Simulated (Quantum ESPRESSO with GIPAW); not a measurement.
# K₃YF₆: what parts the ³⁹K shieldings of K(2) and K(1)

K₃YF₆ (space group P2₁/c, No. 14). GIPAW with LDA, as programmed for Quantum ESPRESSO, gave the shielding tensors, after the atoms had been relaxed with PBEsol in the given cell. The method adds up four parts: the currents of the core electrons, of the valence electrons as smooth waves, and two corrections for what these waves miss close to the nucleus, one diamagnetic and one paramagnetic.

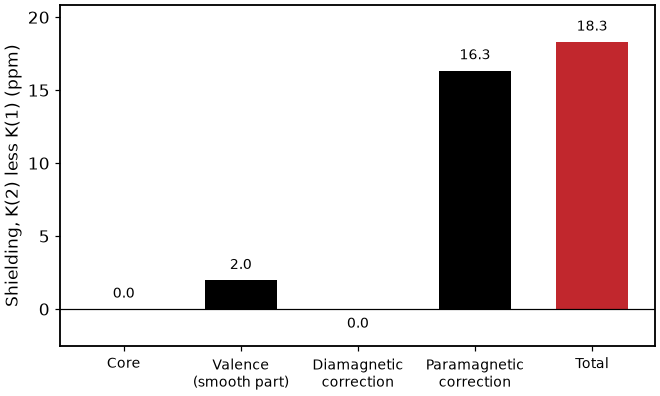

| site | neighbours | core | valence | diamagnetic corr. | paramagnetic corr. | shielding (ppm) |
| --- | --- | --- | --- | --- | --- | --- |
| K(1) | six F at 2.56 to 2.65 Å | 1191.0 | 118.8 | −2.7 | −136.3 | 1170.8 |
| K(2) | seven F at 2.62 to 3.09 Å | 1191.0 | 120.8 | −2.7 | −119.9 | 1189.1 |

K(2) is shielded by 18.3 ppm more than K(1). Most of this, 16.3 ppm, comes from the paramagnetic correction. The core part is that of the free atom and so the same on both. The paramagnetic part depends on how easily the field mixes filled with empty states around the atom, which is where neighbours and bonds tell.

Values given without a source come from calculations.

Wall times in the study that this comes from, which may hold more runs than are used here (LDA, K3YF6, 20 atoms, k-mesh 3×2×2, cutoff 55 Ry), all on 4 MPI ranks of Arm Neoverse V1, shared host:

| program | run | wall time |
| --- | --- | --- |
| Quantum ESPRESSO's pw.x | SCF | 77 s |
| Quantum ESPRESSO's gipaw.x | NMR shieldings | 17 min |

Each time is that of one step. Some steps read the files of earlier runs, which need not all be listed here.

[This study's Quantum ESPRESSO runs used a patched development version (8.0dev).]
